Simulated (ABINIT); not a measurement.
# Bands of WO₃ along high-symmetry lines

WO₃ in the cubic space group Pm3̄m; a = 3.806 Å. The bands below were computed with PBEsol in ABINIT (a plane-wave cutoff of 980 eV). Dots are the computed points. Zero is the top of the valence band.

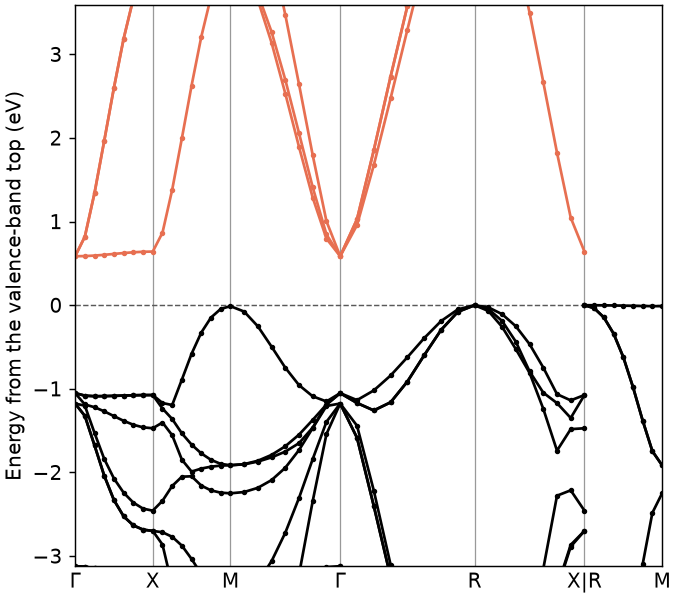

On the lines shown, the highest filled state is at R, the lowest empty one at Γ. The gap between them is 0.59 eV and indirect; the smallest vertical gap is 1.64 eV, at Γ. Another maximum, at M, lies only 11 meV lower. The run leaves out spin–orbit coupling, which for W splits and shifts bands noticeably. The run says nothing on whether this crystal structure is the stable one.

| point | highest filled (eV) | lowest empty (eV) | difference (eV) |
| --- | --- | --- | --- |
| Γ | −1.05 | 0.59 | 1.64 |
| X | −1.07 | 0.64 | 1.72 |
| M | −0.01 | 4.12 | 4.13 |
| R | 0.00 | 5.51 | 5.51 |

Some of these levels lie outside the frame of the plot.

Measured cost of this study's runs, whether or not they are used above (ABINIT, PBEsol, WO3, 4 atoms, cutoff 36 Ha), all on 4 MPI ranks of Arm Neoverse V1, shared host:

| run | k-mesh | wall time |
| --- | --- | --- |
| SCF | 6×6×6 | 21 s |
| bands | – | 25 s |

Each time is that of one step. Some steps read the files of earlier runs, which need not all be listed here.
